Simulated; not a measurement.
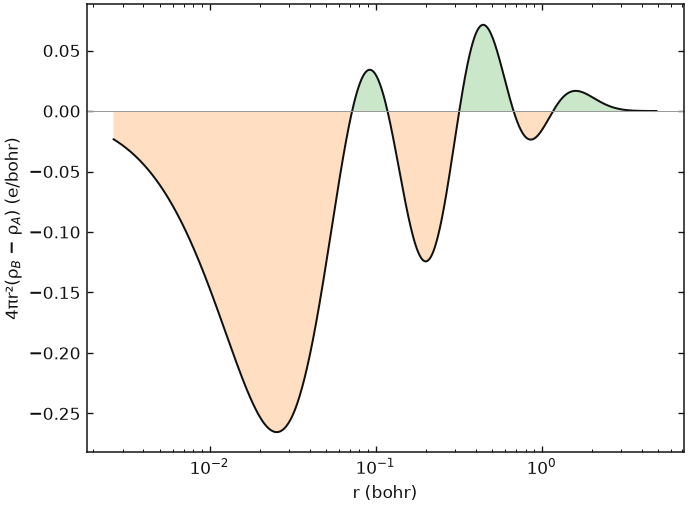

The K⁺ ion in [Ar] was computed at two levels of relativity: the non-relativistic run; the scalar-relativistic run. Computed with the in-house radial solver. Models: non-relativistic Kohn-Sham, BLYP, spin-unpolarised, spherical densities, point nucleus and scalar-relativistic Kohn-Sham, BLYP, spin-unpolarised, spherical densities, finite nucleus.

The plot shows the radial density of run B less that of run A; on the logarithmic r axis, areas aren't charges.

### Which run is A and which is B? Where does the charge move?

A is the scalar-relativistic run; B is the non-relativistic run. B holds 0.033 electrons more than A where the difference is positive (most at r = 0.44 bohr) and 0.033 electrons fewer where it is negative (most at r = 0.025 bohr), with no net change. Relativity draws the inner s and p1/2 density in, so the more relativistic run gains charge close to the nucleus.

Run times: of two timed runs behind this, the shorter needed 0.05 s of wall time and the longer 0.07 s, on one thread (processor not recorded).
